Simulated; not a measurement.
# Lattice dynamics of AgBr (Fm-3m), part 2 of 2

The cell of AgBr (Fm-3m) is at rest. What are its phonons? After the zone centre comes a 4×4×4 q mesh on a 8×8×8 k mesh.

DFT PBE, scalar-relativistic, plane waves, PAW; PAW set soft_1.

So far. Step 2 (Zone-centre response): Before it was imposed, the acoustic sum rule was missed by 1.5e-4 eV/Å² and the charge sum rule by 2.1e-4 e. Small misses are needed for a sound result but don't prove that mesh and cutoff are converged. The lowest optical mode is real, 67.6 cm⁻¹.

The database entry behind the starting cell differs from later determinations by our own check (about 0.6 % short of the room-temperature cell), so it need not match the best structure at ambient conditions.

## Step 3: Phonons on a q mesh

Stability and thermal properties need the whole zone. Linear response on a 4×4×4 q mesh gives force constants as far as a supercell of that size would, and the tensors from the zone-centre run are typed in so that the long-range dipole term is interpolated apart.

The input, input.yaml:

```yaml
crystal:
  lattice:
    - [0.0, 2.9208040502, 2.9208040502]
    - [2.9208040502, 0.0, 2.9208040502]
    - [2.9208040502, 2.9208040502, 0.0]
  atoms:
    - { symbol: Ag, position: [0.0, 0.0, 0.0] }
    - { symbol: Br, position: [0.5, 0.5, 0.5] }
kpoints:
  mp_grid: { grid: [8, 8, 8] }
hamiltonian:
  xc: pbe
  pseudopotentials: { kind: paw, paw: { folder: soft_1 } }
scf:
  occupations: { method: fixed }
output:
  eigenvalues: true
phonons:
  method: dfpt
  qmesh: [4, 4, 4]
  temperatures: { t_max: 1000, t_step: 50 }
  qpath:
    path:
      - [[0.0, 0.0, 0.0], [0.5, 0.0, 0.5], [0.625, 0.25, 0.625]]
      - [[0.375, 0.375, 0.75], [0.0, 0.0, 0.0], [0.5, 0.5, 0.5], [0.5, 0.25, 0.75], [0.5, 0.0, 0.5]]
    npoints: 10
  non_analytic_term:
    high_frequency_dielectric_tensor: [[5.9216, 0.0, 0.0], [0.0, 5.9216, 0.0], [0.0, 0.0, 5.9216]]
    born_effective_charges:
      - { species: Ag, tensor: [[1.5449, 0.0, 0.0], [0.0, 1.5449, 0.0], [0.0, 0.0, 1.5449]] }
      - { species: Br, tensor: [[-1.5449, 0.0, 0.0], [0.0, -1.5449, 0.0], [0.0, 0.0, -1.5449]] }
    source: "zone-centre run at this cell"
```

Run with:

```bash
> dft run input.yaml --threads 4 --pin off --max-ram 10240MiB --backend cpu --events-out ev --progress --plain --runs-dir out
```

Numbers of over 12 decimals in the logs are rounded to 6 here.

The program printed:

```text
[...]
Crystal: 2 atoms, lattice volume = 49.835 Å³
Basis set: ecut = 420 eV, 941 PW (Γ), exchange–correlation on 60×60×60 points (8 copies of the dense FFT grid, shifted against one another)
Bands: 17, of which v1, the nominal top of the filled ones, is band 13 counted from 1 (12 counted from 0)
Symmetry: 48 space group operations
k-points: 29 of 512
[...]
SCF iter   1: F=—  HF=-10374.829746 eV  |F-HF|=—  |Δ(HF+E_count)|=         —  Δρ=4.35e-2  dr2=1.21e0  ethr=3.10e-3  ⟨swp⟩=4.2  Hψ=1909  notcnv=0  defer=17
[...]
SCF iter  10: F=-10374.440795 eV  HF=-10374.440795 eV  |F-HF|=1.82e-12  |Δ(HF+E_count)|=  1.06e-10  Δρ=8.18e-8  dr2=2.01e-12  ethr=1.00e-12  ⟨swp⟩=6.9  Hψ=2658  notcnv=0
SCF 1 converged in 10 iterations: F = -10374.440795 eV  dr2 = 2.01e-12
[...]
NSCF: frozen V_eff on 29 k-points
[...]
DFPT response loops at q = (0, 0, 0) (fractional): preconditioner auto → none (the input reference at scf.mixing.eps_inf says where Resta's filter doesn't serve); β = 0.50; Broyden in place of MSR1
[...]
SCF converged after 10 iterations
Free energy (F): -10374.440795 eV
[...]
Internal energy: -10374.440795 eV  (E = F + TS)
E sigma→0 (E₀):  -10374.440795 eV
Fermi energy:    7.321574 eV
[...]
--- Band table (eV; the first three rows and the last of 29) ---
  k-point 0: bands = [... 9 lower, 4.7372, 5.5737, 5.5737, 5.5737, 8.0093, 17.2577, 17.2577, 17.2577]
  k-point 1: bands = [... 9 lower, 4.7748, 5.2247, 5.9949, 5.9949, 8.8190, 15.9370, 16.8591, 16.8591]
  k-point 2: bands = [... 9 lower, 4.8679, 5.1800, 6.6274, 6.6274, 10.1442, 14.4791, 15.5719, 15.5719]
  k-point 28: bands = [... 9 lower, 5.0970, 5.2032, 5.2032, 5.9324, 11.0349, 14.4535, 14.9869, 14.9869]
--- Phonons (Γ-DFPT): 2 representative perturbations + reference (Σ response iterations 6) ---
  ASR residual: 5.101e-5 → 0.000e0 eV/Å²; symmetrization residual: 6.992e-6 eV/Å²
  ASR residual per site (eV/Å²): 5.10e-5 1.97e-5
  Γ frequencies (cm⁻¹): 0.00 0.00 0.00 67.64 67.64 67.64
--- Phonons (arbitrary-q DFPT): 8 irreducible q on the 4×4×4 mesh ---
  q = [0.0000, 0.0000, 0.0000] (star 1, of the zone-centre solve; hermiticity 1.81e-5, symmetrization 1.81e-11): -0.00 -0.00 -0.00 67.64 67.64 67.64
  q = [0.0000, 0.0000, 0.2500] (star 8, 2 solved perturbations on 288 of 512 k-point pairs; hermiticity 4.30e-6, symmetrization 7.54e-12): 24.18 24.18 59.91 59.91 62.12 118.09
[...]
q = [0.0000, 0.2500, 0.2500] (star 6, 4 solved perturbations in 528 linear systems a pass and spin channel, the states on 164 of 512 k-point pairs; hermiticity 4.26e-6, symmetrization 1.34e-12): 24.06 24.06 68.07 80.30 80.30 99.79
[...]
sum rule: each row above includes the acoustic sum rule's correction from the zone centre's row sums; it moved no ω² by more than (0.36 cm⁻¹)²
  mesh force constants: q→R imaginary residual 4.53e-18; ASR residual 5.101e-5 → 0.000e0 eV/Å²; symmetrization residual 6.661e-16 eV/Å²
  interpolated dispersion: 63 rows × 6 modes
  density of states and harmonic sums: on the 20×20×20 q-mesh, interpolated from the force constants of a 4×4×4 supercell (with the dipole–dipole term of supplied tensors)
  largest difference from the sums on the solved wave vectors: F 4.35e-3 eV, S 8.35e-6 and C_V 4.01e-6 eV/K
  zero-point energy: 0.024567 eV/cell   skipped modes (ω ≤ 0): 3   left out of the sums: 6.25e-5 of the cell's modes: C_V's classical limit lies that fraction below 3 k_B per atom; for a crystal, a wire or a layer, F and S can be off by more, and a phonons.interpolated_qmesh denser along its periods is the remedy for the sampling
```

It took 1.7 min on 4 threads of Arm Neoverse V1, shared host; peak memory 1.1 GiB; 6.5 min of CPU time.

This step gave:

* sum-rule residual before enforcement: 5.10e-5 eV/Å²
* lowest frequency on the path: 0 cm⁻¹
* highest frequency on the path or at a solved wavevector: 119.2 cm⁻¹
* mean frequency: 66.1 cm⁻¹
* Debye temperature (second moment): 134 K
* logarithmic mean frequency: 59.2 cm⁻¹
* lowest mode on the q mesh (acoustic modes at Γ apart): 14.22 cm⁻¹
* zero-point energy per atom: 12.28 meV
* heat capacity at 300 K: 24.70 J/(mol atoms K)
* vibrational entropy at 300 K: 56.47 J/(mol atoms K)

Frequencies (cm⁻¹) solved at each irreducible wavevector; negative means imaginary. Frequencies by wavevector, by row:

```tsv
q in reciprocal lattice units	star	mode 1	mode 2	mode 3	mode 4	mode 5	mode 6
0 0 0	1	0	0	0	67.6	67.6	67.6
0 0 0.25	8	24.2	24.2	59.9	59.9	62.1	118.1
0 0 -0.5	4	14.2	14.2	54.6	54.6	88.8	119
0 0.25 0.25	6	24.1	24.1	68.1	80.3	80.3	99.8
0 0.25 -0.5	24	36.3	48.2	62.7	72.6	83.9	113.9
0 0.25 -0.25	12	22.3	34	54.9	77.4	93.2	108
0 -0.5 -0.5	3	30.6	30.6	44.8	91.5	91.5	115.2
0.25 -0.5 -0.25	6	39.4	39.4	65.6	80.9	104.3	104.3
```

Interpolated from a 4×4×4 q mesh, with the LO-TO term (at Γ the limit along the path; where Γ stands inside the path, tables give the limit on arrival). Phonon branches along the path, in cm⁻¹:

```tsv
point	branch 1	branch 2	branch 3	branch 4	branch 5	branch 6
Γ	0	0	0	68	68	115
X	31	31	45	92	92	115
U	38	42	59	75	102	109
jump to K	38	42	59	75	102	109
Γ	0	0	0	68	68	115
L	14	14	55	55	89	119
W	39	39	66	81	104	104
X	31	31	45	92	92	115
```

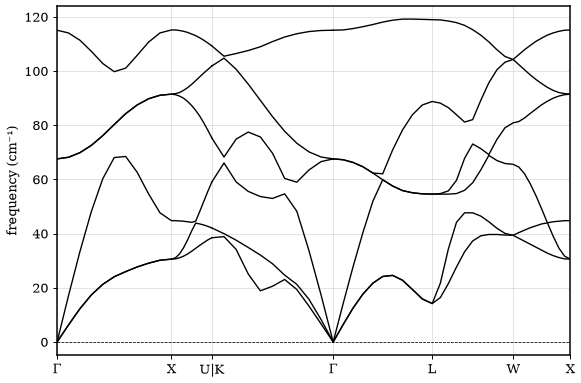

Phonon branches along the path.

The phonon density of states has structure finer than the step of the table below, so its rows give means over 5 cm⁻¹, whole bins alone (the curve runs from 0.5 to 120 cm⁻¹). Peaks (cm⁻¹: height): 38.5: 0.103, 43.5: 0.0822, 54.5: 0.142, 74.5: 0.106, 81.5: 0.0765, 111.5: 0.116.

Tetrahedra on a 20×20×20 mesh, mean over bins of 1 cm-1. Interpolated from a 4×4×4 q mesh. Table of phonon density of states by wavenumber; means over each step:

```tsv
wavenumber (cm⁻¹)	phonon density of states (1/cm⁻¹/cell)
5	4.3e-4
10	0.00213
15	0.00731
20	0.0266
25	0.0519
30	0.0703
35	0.0910
40	0.0731
45	0.0696
50	0.0299
55	0.0981
60	0.0658
65	0.0603
70	0.0613
75	0.0860
80	0.0644
85	0.0507
90	0.0365
95	0.0310
100	0.0225
105	0.0182
110	0.0961
115	0.0720
```

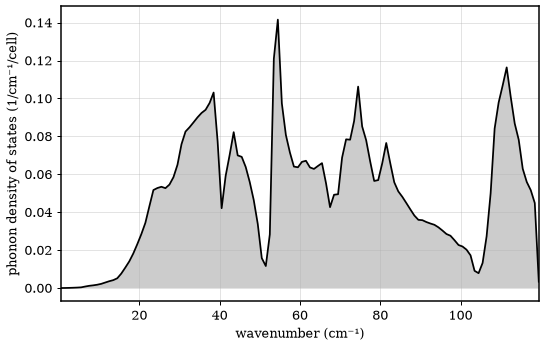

Phonon density of states, plotted against wavenumber.

The partial phonon density of states has structure finer than the step of the table below, so its rows give means over 10 cm⁻¹, whole bins alone (the curve runs from -10 to 133 cm⁻¹). Peaks (cm⁻¹: height): Ag 36.7: 0.0576, 54.6: 0.0725, 74.4: 0.0520, 112.1: 0.0115; Br 25.9: 0.0352, 78.0: 0.0318, 111.2: 0.0823.

Phonopy on the run's constants, 17x17x17 mesh, Gaussian sigma 2.0 cm-1. Interpolated from a 4×4×4 q mesh. Partial phonon density of states against wavenumber; means over each step; values in 1/cm⁻¹/cell:

```tsv
wavenumber (cm⁻¹)	Ag	Br
0	7.1e-5	5.4e-5
10	0.00149	0.00193
20	0.00970	0.0182
30	0.0386	0.0316
40	0.0521	0.0255
50	0.0478	0.0111
60	0.0468	0.0230
70	0.0420	0.0253
80	0.0363	0.0302
90	0.0104	0.0281
100	0.00354	0.0201
110	0.00841	0.0631
120	0.00281	0.0222
```

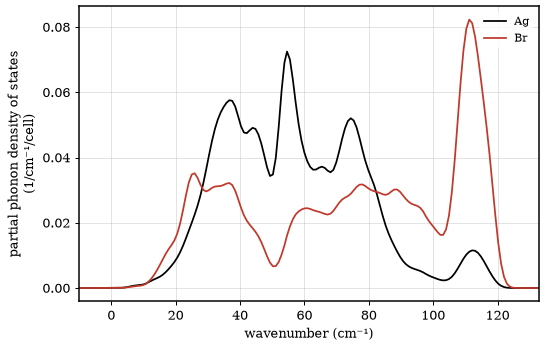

Partial phonon density of states, plotted against wavenumber.

Second derivatives of the energy by pair, one row for each kind of neighbour of each atom listed. Each entry sums the pair over the periodic images of the supercell that the q mesh stands for, and in a polar crystal it holds the long-range dipole part too. Force constants by pair, by row:

```tsv
atom	neighbour	distance (Å)	third of the trace (eV/Å²)	along the pair's line (eV/Å²)
Ag1	itself	0	1.456	–
Ag1	Br	2.921	-0.1892	-0.518
Ag1	Ag	4.131	-0.0017	-0.187
Ag1	Br	5.059	-0.005	0.0617
Ag1	Ag	5.842	-0.0647	-0.2003
Ag1	Br	6.531	0.0107	0.062
Ag1	Ag	7.154	-0.0031	-0.0285
Br2	itself	0	1.96	–
Br2	Ag	2.921	-0.1892	-0.518
Br2	Br	4.131	-0.0922	-0.5363
Br2	Ag	5.059	-0.005	0.0617
Br2	Br	5.842	0.0577	0.0669
Br2	Ag	6.531	0.0107	0.062
Br2	Br	7.154	-0.007	-0.034
```

Harmonic thermodynamic functions per atom, from the density of states. Interpolated from a 4×4×4 q mesh. Thermodynamic functions, by row:

```tsv
T (K)	F_vib (meV/atom)	S (J/mol-atom/K)	C_V (J/mol-atom/K)
0	12.28	0	0
50	9.08	15.49	18.32
100	-3.01	30.02	22.89
200	-43.56	46.51	24.39
300	-97.27	56.47	24.7
400	-159.7	63.59	24.8
500	-228.6	69.13	24.85
600	-302.6	73.67	24.88
700	-381	77.5	24.9
800	-463.1	80.83	24.91
900	-548.4	83.76	24.91
1000	-636.6	86.39	24.92
```

Harmonic mean-square displacement, third of the trace. Interpolated from a 4×4×4 q mesh. Mean square displacements, by row:

```tsv
T (K)	Ag1 U_eq (Å²)	Br2 U_eq (Å²)
0	0.00323	0.00376
100	0.01182	0.01422
300	0.03448	0.04135
600	0.06877	0.08245
```

Symmetry leaves 8 wavevectors to solve. The lowest mode among them, the acoustic zeros apart, lies at q = (0, 0, -0.5) and is real, 14.2 cm⁻¹.

## Step 4: The same by displaced supercells

Finite displacements in a 2×2×2 supercell give force constants from forces alone. They are exact at the wavevectors that the supercell holds, where they check the linear-response result.

input.yaml: that of step 3 with these lines changed.

```diff
@@ -18,4 +18,4 @@
 phonons:
-  method: dfpt
-  qmesh: [4, 4, 4]
+  method: fd
+  supercell: [2, 2, 2]
   temperatures: { t_max: 1000, t_step: 50 }
```

The program printed:

```text
[...]
Crystal: 16 atoms, lattice volume = 398.683 Å³
Basis set: ecut = 420 eV, 7799 PW (Γ), exchange–correlation on 120×120×120 points (8 copies of the dense FFT grid, shifted against one another)
Bands: 125, of which v1, the nominal top of the filled ones, is band 104 counted from 1 (103 counted from 0)
Symmetry: 384 space group operations
k-points: 8 of 64
[...]
SCF iter   1: F=—  HF=-82995.526359 eV  |F-HF|=—  |Δ(HF+E_count)|=         —  Δρ=6.43e-8  dr2=1.13e-11  ethr=1.00e-12  ⟨swp⟩=3.0  Hψ=2514  notcnv=0
[...]
SCF iter   2: F=-82995.526359 eV  HF=-82995.526359 eV  |F-HF|=2.91e-11  |Δ(HF+E_count)|=  1.46e-11  Δρ=1.30e-8  dr2=3.84e-13  ethr=1.00e-12  ⟨swp⟩=3.1  Hψ=2672  notcnv=0
SCF 1 converged in 2 iterations: F = -82995.526359 eV  dr2 = 3.84e-13
[...]
Symmetry: 8 space group operations
k-points: 13 of 64 (time reversal used)
iter 1 solved again at ethr=4.28e-8 eV; its pass at ethr=3.10e-3 eV (dr2=8.90e-5 eV) is discarded
[...]
SCF iter   8: F=-82995.526355 eV  HF=-82995.526355 eV  |F-HF|=1.46e-11  |Δ(HF+E_count)|=    0.00e0  Δρ=1.86e-8  dr2=1.20e-12  ethr=1.00e-12  ⟨swp⟩=5.0  Hψ=6398  notcnv=0
SCF 2 converged in 8 iterations: F = -82995.526355 eV  dr2 = 1.20e-12
[...]
SCF iter   7: F=-82995.526354 eV  HF=-82995.526354 eV  |F-HF|=2.91e-11  |Δ(HF+E_count)|=  2.91e-11  Δρ=3.05e-8  dr2=4.94e-12  ethr=1.00e-12  ⟨swp⟩=4.0  Hψ=6747  notcnv=0
SCF 3 converged in 7 iterations: F = -82995.526354 eV  dr2 = 4.94e-12
[...]
SCF converged after 2 iterations
Free energy (F): -82995.526359 eV
[...]
Internal energy: -82995.526359 eV  (E = F + TS)
E sigma→0 (E₀):  -82995.526359 eV
Fermi energy:    7.321575 eV
[...]
--- Band table (eV; the first three rows and the last of 8) ---
  k-point 0: bands = [... 100 lower, 7.3216, 7.3216, 7.3216, 7.3216, 8.0093, 9.0295, 9.0295, 9.0295, ... 17 higher]
  k-point 1: bands = [... 100 lower, 7.0240, 7.0240, 7.1271, 7.1271, 8.8190, 9.5499, 9.5499, 9.5499, ... 17 higher]
  k-point 2: bands = [... 100 lower, 6.6274, 6.6274, 6.6274, 6.6274, 10.1442, 10.1442, 10.7407, 10.7407, ... 17 higher]
  k-point 7: bands = [... 100 lower, 6.7606, 6.7606, 6.7606, 6.7606, 10.9799, 10.9799, 10.9799, 10.9799, ... 17 higher]
--- Phonons: 2 displaced members + reference (amplitude 0.0025 Å, Σ member SCF iterations 15) ---
  symmetry images taken by strict's conditions (phonons.symmetry_images: auto; settled by no image being taken that strict refuses)
  ASR residual: 1.873e-4 → 0.000e0 eV/Å²; symmetrization residual: 6.238e-5 eV/Å²
  largest component of a force at the reference: 9.2e-29 eV/Å
  ASR residual per site (eV/Å²): 3.20e-5 1.87e-4
  Γ frequencies (cm⁻¹): 0.00 0.00 0.00 67.65 67.65 67.65
[...]
```

Run time: 31 s. Hardware: 4 threads; peak memory 1.5 GiB; 2 min of CPU time.

This step gave:

| Quantity | Value |
| --- | --- |
| atoms in the supercell | 16 |
| sum-rule residual before enforcement | 1.87e-4 eV/Å² |
| highest frequency on the path or at a solved wavevector | 119 cm⁻¹ |
| highest optical mode at the zone centre (no LO-TO term) | 67.65 cm⁻¹ |
| lowest optical zone-centre mode | 67.65 cm⁻¹ |

Interpolated from a 2×2×2 supercell, rough between the solved points, with the LO-TO term (at Γ the limit along the path; where Γ stands inside the path, tables give the limit on arrival). Phonon branches along the path, in cm⁻¹:

```tsv
point	branch 1	branch 2	branch 3	branch 4	branch 5	branch 6
Γ	0	0	0	68	68	115
X	31	31	45	92	92	115
U	28	44	57	78	98	106
jump to K	28	44	57	78	98	106
Γ	0	0	0	68	68	115
L	14	14	55	55	89	119
W	40	40	58	78	101	101
X	31	31	45	92	92	115
```

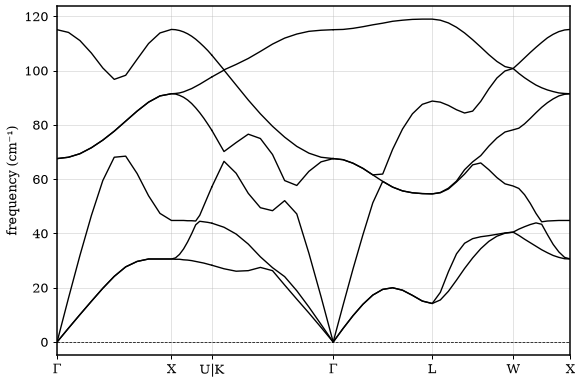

Phonon branches along the path.

The phonon density of states has structure finer than the step of the table below, so its rows give means over 5 cm⁻¹, whole bins alone (the curve runs from 0.5 to 120 cm⁻¹). Peaks (cm⁻¹: height): 30.5: 0.120, 52.5: 0.0894, 76.5: 0.0922, 84.5: 0.0927, 108.5: 0.0975.

Tetrahedra on a 18×18×18 mesh, mean over bins of 1 cm-1. Interpolated from a 2×2×2 supercell, rough between the solved points. Table of phonon density of states by wavenumber; means over each step:

```tsv
wavenumber (cm⁻¹)	phonon density of states (1/cm⁻¹/cell)
5	9.4e-4
10	0.00427
15	0.0131
20	0.0416
25	0.0678
30	0.100
35	0.0672
40	0.0655
45	0.0520
50	0.0559
55	0.0721
60	0.0624
65	0.0519
70	0.0575
75	0.0787
80	0.0588
85	0.0703
90	0.0429
95	0.0315
100	0.0115
105	0.0629
110	0.0795
115	0.0456
```

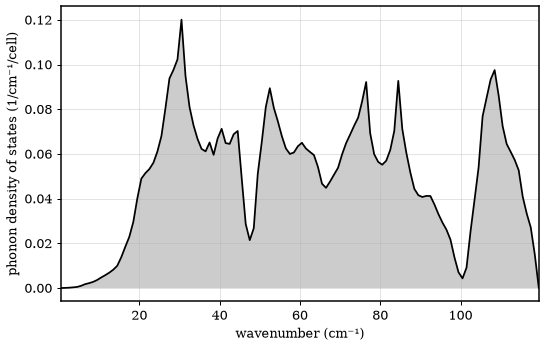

Phonon density of states, plotted against wavenumber.

At Γ the two methods differ by at most 0.0 cm⁻¹.

## Step 5: Results

```
space group (within 0.01 Å)                             : Fm-3m
volume per atom                                         : 24.9 Å³
gap on the k-mesh                                       : 0.688 eV
highest optical mode at the zone centre (no LO-TO term) : 67.6 cm⁻¹
top of the zone-centre spectrum with the field          : 115 cm⁻¹
lowest optical zone-centre mode                         : 67.6 cm⁻¹
mean high-frequency dielectric constant                 : 5.92
mean static dielectric constant                         : 17.1
largest Born charge (third of the trace)                : 1.54 e
lowest mode on the q mesh (acoustic modes at Γ apart)   : 14.2 cm⁻¹
highest frequency on the path or at a solved wavevector : 119 cm⁻¹
zero-point energy per atom                              : 12.3 meV
heat capacity at 300 K                                  : 24.7 J/(mol atoms K)
vibrational entropy at 300 K                            : 56.5 J/(mol atoms K)
Debye temperature (second moment)                       : 134 K
imaginary modes on the 4×4×4 q mesh                     : none
```

What this shows: The structure is a minimum as far as tested: no mode is imaginary at the 8 irreducible wavevectors of the 4×4×4 mesh, and the softest away from the acoustic zeros lies at 14 cm⁻¹. Without the field, the optical modes at Γ form one degenerate level at 68 cm⁻¹. With the macroscopic field of the longitudinal modes the top of the zone-centre spectrum lies at 115 cm⁻¹, against 68 cm⁻¹ without it. Lattice motion raises the mean dielectric constant from 5.922 to 17.14. The strongest infrared line is at 68 cm⁻¹. Finite displacements and linear response differ by 0.0 cm⁻¹ in the highest zone-centre mode. These are harmonic frequencies at zero temperature: anharmonic shifts, linewidths and thermal expansion are left out.

[Logs are printed without paths, hosts, clocks, repeated set-up lines and the standing remarks that a program may print on its own settings, such as how far it seeks lower states.]

[Hosts, paths, dates, database ids (printed as entryN), source tags and the programs' standing remarks are cut or masked in the printed files.]
